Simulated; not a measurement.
**Au(CO)I (CAuIO): trial inputs and their diagnosis**

Aim: try 6 inputs for Au(CO)I (CAuIO) as typed, read how each ends, and find what has to change.

The runs use an electronic-structure code, Gaussian basis; the settings change from run to run.

8 further runs of the same task are left out: 8 that didn't finish.

## 1. The molecule

The structure was relaxed beforehand with PBE0-D4/def2-SVP. Au, I take a core potential in def2 sets; no spin-orbit term is included.

4 atoms, charge 0, spin multiplicity 1.

Atoms are counted from 1 here; the program's logs count them from 0.

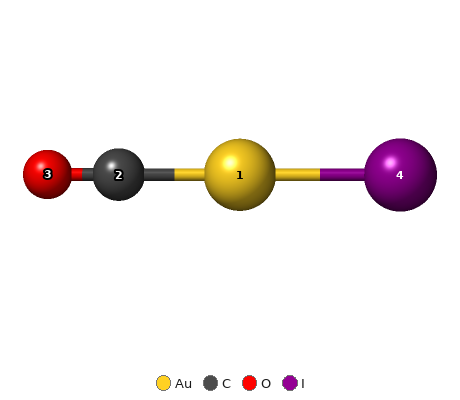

The geometry (gold amber, carbon dark grey, oxygen red, iodine purple); atoms are numbered from 1 in the order of the file.

## 2. Try 1

Contents of in.yaml:

```yaml
crystal:
  periodic: [false, false, false]
  atoms:
    - {symbol: Au, position_ang: [-0.009649, -0.002047, -0.571688]}
    - {symbol: C, position_ang: [-0.008300, 0.036128, 1.310400]}
    - {symbol: O, position_ang: [0.012542, -0.011180, 2.458672]}
    - {symbol: I, position_ang: [-0.035945, 0.044802, -3.136187]}
basis:
  gaussian: {orbitals: def2-TZVPP, fitting: {mean_field: cc-pVTZ-jkfit}}
hamiltonian: {xc: {name: SVWN5}}
scf: {omitted_lower_state_checks: [starts]}
output: {forces: true}
```

Command:

```bash
> dft run in.yaml --threads 2 --pin off --events-out ev --progress --plain --max-ram 4352MiB
```

What it wrote:

```text
Functional definition: SVWN5
  name "SVWN5"
  cite "Dirac, Proc. Camb. Phil. Soc. 26, 376 (1930) doi:10.1017/S0305004100016108"
  cite "Slater, Phys. Rev. 81, 385 (1951) doi:10.1103/PhysRev.81.385"
  cite "Vosko, Wilk & Nusair, Can. J. Phys. 58, 1200 (1980) doi:10.1139/p80-159"
  exchange = slater_x
  correlation = vwn5_c
these checks for a lower state are left out or cut short: starts
Error: <dir> the basis set cc-pVTZ-JKFIT has no functions for Au
```

Wall time 0.15 s (2 threads of Intel Xeon Platinum 8375C at 2.90GHz, shared host).

Diagnosis: The program refused the input. The fitting set named has no entry for an element of this molecule. Cure: leave the fitting key out, or name a set that covers all elements and suits the basis. Its coordinates are also moved off the relaxed structure.

## 3. Try 2

Contents of in.yaml:

```yaml
crystal:
  periodic: [false, false, false]
  atoms:
    - {symbol: Au, position_ang: [-0.005478, 0.001874, -0.608088]}
    - {symbol: C, position_ang: [0.010814, -0.003502, 1.318500]}
    - {symbol: O, position_ang: [0.020786, -0.006860, 2.449584]}
    - {symbol: I, position_ang: [-0.026122, 0.008488, -3.159996]}
basis:
  gaussian: {orbitals: def2-TZVPPP}
hamiltonian: {xc: {name: RPBE}, pseudopotentials: {relativity: scalar}}
scf: {lower_state_search: off}
output: {forces: true}
```

Launched as before.

What it wrote:

```text
Error: <dir> can't be read: No such file or directory (os error 2)
```

Wall time 0.05 s (2 threads of Intel Xeon Platinum 8375C at 2.90GHz, shared host).

**Diagnosis.** The program refused the input before any cycle. Its message: «<dir> can't be read: No such file or directory (os error 2)» No basis of that name is known. Remedy: choose a basis that the program's library holds for every element.

## 4. Try 3

Contents of in.yaml:

```yaml
crystal:
  periodic: [false, false, false]
  atoms:
    - {symbol: Au, position_ang: [-0.005478, 0.001874, -0.608088]}
    - {symbol: C, position_ang: [0.010814, -0.003502, 1.318500]}
    - {symbol: O, position_ang: [0.020786, -0.006860, 2.449584]}
    - {symbol: I, position_ang: [-0.026122, 0.008488, -3.159996]}
basis:
  gaussian: {orbitals: def2-mTZVPP, final_grid: {core_spheres: 1, valence_spheres: 1, degree: 3}}
hamiltonian: {xc: {name: PBE}}
scf: {lower_state_search: off}
output: {forces: true}
```

Launched as before.

What it wrote, shortened:

```text
Functional definition: PBE
  name "PBE"
  cite "Perdew, Burke & Ernzerhof, Phys. Rev. Lett. 77, 3865 (1996) doi:10.1103/PhysRevLett.77.3865"
  parent pbe
[...]
974 factors; their error is unknown
[...]
a density is far from that of the atoms, so the factors are made again for it
1297 factors; integrals over basis functions are off by at most 9.4e-4 eV
[...]
mean field -15042.32442825 eV, -552.7952266845 hartree, gradient 2.9e-6 eV, S^2 0.000000; 0 other end points of the search recorded, 0 dependent functions left out
[...]
reference -15042.32447281 eV, -552.7952283222 hartree; 29, 29 occupied and 86, 86 virtual orbitals, 1297 factors
Total energy: -15042.32447281 eV, -552.7952283222 hartree
Atom 0 at    -0.005478     0.001874    -0.608088 Å, force     0.162780    -0.087990    20.851822 eV/Å
Atom 1 at     0.010814    -0.003502     1.318500 Å, force     0.552808    -0.068797    14.904012 eV/Å
Atom 2 at     0.020786    -0.006860     2.449584 Å, force    -0.642279     0.137245   -36.086100 eV/Å
Atom 3 at    -0.026122     0.008488    -3.159996 Å, force    -0.073309     0.019542     0.330267 eV/Å
Dipole moment:    -0.061658     0.019306    -6.813248 e Å
Checks for a lower state left out: stability, starts, cluster_reference, orbital_swaps, neighbouring_geometries, increment
```

Wall time 7.5 s (2 threads of Intel Xeon Platinum 8375C at 2.90GHz, shared host).

**Diagnosis.** It ended without an error, which proves nothing about the input. The integration grid is far too coarse. Its energy carries the error of the grid. Cure: drop final_grid and take the default grid.

## 5. Try 4

Contents of in.yaml:

```yaml
crystal:
  periodic: [false, false, false]
  atoms:
    - {symbol: Au, position_ang: [-0.030285, -0.043012, -0.632559]}
    - {symbol: C, position_ang: [-0.058696, -0.003970, 1.270499]}
    - {symbol: O, position_ang: [0.072002, 0.012975, 2.457933]}
    - {symbol: I, position_ang: [-0.000125, -0.039731, -3.181412]}
basis:
  gaussian: {orbitals: def2-TZVP, final_grid: {core_spheres: 1, valence_spheres: 1, degree: 5}}
hamiltonian: {xc: {name: wB97M-V}}
scf: {lower_state_search: off}
output: {forces: true}
```

Launched as before.

What it wrote, shortened:

```text
Functional definition: wB97M-V
  name "wB97M-V"
  cite "Mardirossian & Head-Gordon, J. Chem. Phys. 144, 214110 (2016) doi:10.1063/1.4952647"
  cite "Becke, J. Chem. Phys. 107, 8554 (1997) doi:10.1063/1.475007"
  cite "Vydrov & Van Voorhis, J. Chem. Phys. 133, 244103 (2010) doi:10.1063/1.3521275"
  # Of w^i u^j: cxij and so on, Table III.
[...]
  gx(w, u) = 1 - cx + cx01*u + cx10*w
  gss(w, u) = css00 + css04*u^4 + css10*w + css20*w^2 + css43*w^4*u^3
  gos(w, u) = cos00 + cos10*w + (cos20 + cos21*u)*w^2 + (cos60 + cos61*u)*w^6
[...]
      + integral(e_c_pw_mod_opposite_spin*gos(b97_w_opposite, b97_u_opposite)) + vv10(b, c)
[...]
1081 factors; their error is unknown
218 factors; integrals over basis functions are off by at most 3.2e-5 eV
[...]
mean field -14916.34247521 eV, -548.1654753039 hartree, gradient 3.9e-6 eV, S^2 0.000000; 0 other end points of the search recorded, 0 dependent functions left out
[...]
reference -14916.34253255 eV, -548.1654774112 hartree; 29, 29 occupied and 123, 123 virtual orbitals, 1081 factors
Total energy: -14916.34253255 eV, -548.1654774112 hartree
Atom 0 at    -0.030285    -0.043012    -0.632559 Å, force    -0.128818     0.495865     6.982020 eV/Å
Atom 1 at    -0.058696    -0.003970     1.270499 Å, force     3.814332     0.051039    16.450444 eV/Å
Atom 2 at     0.072002     0.012975     2.457933 Å, force    -3.479087    -0.396484   -24.858254 eV/Å
Atom 3 at    -0.000125    -0.039731    -3.181412 Å, force    -0.206426    -0.150420     1.425789 eV/Å
Dipole moment:    -0.024141     0.003641     0.825426 e Å
Checks for a lower state left out: stability, starts, cluster_reference, orbital_swaps, neighbouring_geometries, increment
```

Wall time 13 s (2 threads of Intel Xeon Platinum 8375C at 2.90GHz, shared host).

Diagnosis: The run converged, but a converged run isn't a right one. The integration grid is far too coarse. Its coordinates are also moved off the relaxed structure. Its energy carries the error of the grid. Fix: drop final_grid and take the default grid.

## 6. Try 5

Contents of in.yaml:

```yaml
crystal:
  periodic: [false, false, false]
  atoms:
    - {symbol: Au, position_ang: [-0.128099, 0.108827, -1.251806]}
    - {symbol: C, position_ang: [0.181137, -0.024507, 2.766661]}
    - {symbol: O, position_ang: [0.039275, -0.281539, 5.417021]}
    - {symbol: I, position_ang: [-0.138464, 0.171474, -6.779870]}
basis:
  gaussian: {orbitals: def2-mTZVPP}
total_charge: 1
magnetization: {spin_polarized: true, initial_magnetization: 1}
hamiltonian: {xc: {name: LC-wPBE}}
```

Launched as before.

What it wrote:

```text
Functional definition: LC-wPBE
  name "LC-wPBE"
  cite "Vydrov & Scuseria, J. Chem. Phys. 125, 234109 (2006) doi:10.1063/1.2409292"
  cite "Heyd & Scuseria, J. Chem. Phys. 120, 7274 (2004) doi:10.1063/1.1668634"
  cite "Ernzerhof & Perdew, J. Chem. Phys. 109, 3313 (1998) doi:10.1063/1.476928"
  cite "Perdew, Burke & Ernzerhof, Phys. Rev. Lett. 77, 3865 (1996) doi:10.1103/PhysRevLett.77.3865"
  parent pbe
  parameter omega = 0.4/bohr
  exchange = pbe_x_sr(omega) + exact_x_lr(omega)
  correlation = pbe_c
974 factors; their error is unknown
359 factors; integrals over basis functions are off by at most 8.8e-5 eV
mean field evaluation 1: about -14788.8691 eV, gradient 8.8e1 eV
mean field evaluation 2: about -13437.7736 eV, gradient 2.5e2 eV
mean field evaluation 4: about -14791.4520 eV, gradient 7.6e1 eV
mean field evaluation 8: about -14793.0030 eV, gradient 6.2e1 eV
mean field evaluation 16: about -14853.2687 eV, gradient 4.7e0 eV
mean field evaluation 32: about -14853.5294 eV, gradient 5.6e-3 eV
mean field evaluation 64: about -14853.4549 eV, gradient 3.0e0 eV
Error: SIGTERM received: run cancelled behind 89 evaluations of the mean field
```

Run time: 91 s. Hardware: 2 threads of Intel Xeon Platinum 8375C at 2.90GHz, shared host.

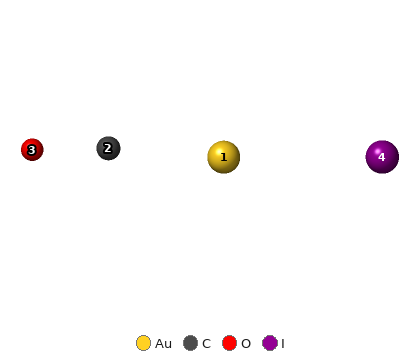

The geometry of this input.

**Diagnosis.** Time ran out. The geometry is stretched to more than twice its size. The shortest distance is 2.67 Å (C2–O3), against 1.13 Å in the relaxed molecule. It also asks for charge 1 and multiplicity 2, another species or state than the molecule above. Its coordinates are also moved off the relaxed structure. To mend it, use the relaxed coordinates, and set charge and spin to those of the species named.

## 7. Try 6

Contents of in.yaml:

```yaml
crystal:
  periodic: [false, false, false]
  atoms:
    - {symbol: Au, position_ang: [-0.184989, -0.281357, -0.378550]}
    - {symbol: C, position_ang: [0.006805, 0.062071, 1.652536]}
    - {symbol: O, position_ang: [-0.084912, -0.120407, 2.482003]}
    - {symbol: I, position_ang: [-0.111443, -0.007997, -3.097318]}
basis:
  gaussian: {orbitals: def2-SVPD, point_charges: [{charge: 1.00, position_ang: [3.048, -0.609, 0.452]}]}
total_charge: 1
magnetization: {spin_polarized: true, initial_magnetization: 1}
hamiltonian: {xc: {name: B3LYP}, dispersion: d3bj}
scf: {omitted_lower_state_checks: [starts]}
relax: {f_tol: 0.0001, max_steps: 3}
output: {forces: true}
```

Launched as before.

What it wrote:

```text
Functional definition: B3LYP
  name "B3LYP"
  cite "Stephens, Devlin, Chabalowski & Frisch, J. Phys. Chem. 98, 11623 (1994) doi:10.1021/j100096a001"
  cite "Becke, Phys. Rev. A 38, 3098 (1988) doi:10.1103/PhysRevA.38.3098"
  cite "Lee, Yang & Parr, Phys. Rev. B 37, 785 (1988) doi:10.1103/PhysRevB.37.785"
  cite "Vosko, Wilk & Nusair, Can. J. Phys. 58, 1200 (1980) doi:10.1139/p80-159"
  parameter a0 = 0.2
  parameter ax = 0.72
  parameter ac = 0.81
  exchange = (1 - a0 - ax)*slater_x + ax*b88_x + a0*exact_x
  correlation = (1 - ac)*vwn_rpa_c + ac*lyp_c
these checks for a lower state are left out or cut short: starts
1326 factors; integrals over basis functions are off by at most 3.8e-4 eV
mean field evaluation 1: about -14845.8701 eV, gradient 5.4e1 eV
mean field evaluation 2: about -14805.5491 eV, gradient 1.0e2 eV
mean field evaluation 4: about -14859.1855 eV, gradient 8.2e0 eV
mean field evaluation 8: about -14859.5367 eV, gradient 6.8e-1 eV
mean field evaluation 16: about -14859.5391 eV, gradient 4.1e-3 eV
mean field evaluation 32: about -14859.5391 eV, gradient 3.9e-5 eV
mean field -14859.53911024 eV, -546.0779901438 hartree, gradient 1.6e-7 eV, S^2 0.752340; 0 other end points of the search recorded, 0 dependent functions left out
the calculation of the forces begins
reference -14859.53938034 eV, -546.0780000701 hartree; 29, 28 occupied and 84, 85 virtual orbitals, 1326 factors
relax step   1: F+E_penalty+E_count = -14859.75120087 eV  Δ(F+E_penalty+E_count) = +0.000e0 eV  max|allowed force component| = 9.582e1 eV/Å  Δτ_max = 0.0000 Å  (99 SCF iters, accepted)
these checks for a lower state are left out or cut short: starts, cluster_reference, orbital_swaps, neighbouring_geometries, increment
1326 factors; integrals over basis functions are off by at most 8.8e-4 eV
mean field -14868.54368168 eV, -546.4089020410 hartree, gradient 6.1e-6 eV, S^2 0.752375; 0 other end points of the search recorded, 0 dependent functions left out
the calculation of the forces begins
reference -14868.54395034 eV, -546.4089119140 hartree; 29, 28 occupied and 84, 85 virtual orbitals, 1326 factors
relax step   2: F+E_penalty+E_count = -14868.75559971 eV  Δ(F+E_penalty+E_count) = -9.004e0 eV  max|allowed force component| = 9.765e0 eV/Å  Δτ_max = 0.1948 Å  (68 SCF iters, accepted)
these checks for a lower state are left out or cut short: starts, cluster_reference, orbital_swaps, neighbouring_geometries, increment
1326 factors; integrals over basis functions are off by at most 7.2e-4 eV
mean field evaluation 64: about -14869.1629 eV, gradient 3.2e-5 eV
mean field -14869.16287076 eV, -546.4316568198 hartree, gradient 6.4e-6 eV, S^2 0.752199; 0 other end points of the search recorded, 0 dependent functions left out
the calculation of the forces begins
reference -14869.16313886 eV, -546.4316666723 hartree; 29, 28 occupied and 84, 85 virtual orbitals, 1326 factors
relax step   3: F+E_penalty+E_count = -14869.37294666 eV  Δ(F+E_penalty+E_count) = -6.173e-1 eV  max|allowed force component| = 5.583e0 eV/Å  Δτ_max = 0.1937 Å  (66 SCF iters, accepted)
Error: geometry relaxation did not converge after 3 steps: max|allowed force component| = 5.58e0 eV/Å (threshold 1.0e-4). Raise `relax.max_steps` over both its present limit and 3, loosen `relax.f_tol`, or start from a geometry closer to equilibrium. Where this run's directory can be resumed (`checkpoint.write`), a resume goes on for up to `relax.max_steps` more
```

It took 32 s on 2 threads of Intel Xeon Platinum 8375C at 2.90GHz, shared host.

What is wrong: It stopped unconverged. The relaxation is allowed too few steps for its threshold. The start was also shaken off the relaxed geometry, so there is far to go. It also asks for charge 1 and multiplicity 2, another species or state than the molecule above. Its coordinates are also moved off the relaxed structure. To mend it, raise relax.max_steps, and remove the point charge, and set charge and spin to those of the species named.

## 8. Summary

```
try                level          ended                                                               cause    time
  1     SVWN5/def2-TZVPP        refused  the fitting set named has no entry for an element of this molecule  0.15 s
  2     RPBE/def2-TZVPPP        refused                                      no basis of that name is known  0.05 s
  3      PBE/def2-mTZVPP      converged                              the integration grid is far too coarse   7.5 s
  4    wB97M-V/def2-TZVP      converged                              the integration grid is far too coarse    13 s
  5  LC-wPBE/def2-mTZVPP        timeout               the geometry is stretched to more than twice its size    91 s
  6      B3LYP/def2-SVPD  not converged           the relaxation is allowed too few steps for its threshold    32 s
```

In words: 2 refused, 2 converged, 1 timeout, 1 not converged. A refusal costs next to no computing time. The dangerous case is the input that converges on a wrong geometry, charge, spin, basis or grid: often only a look at the input shows it.
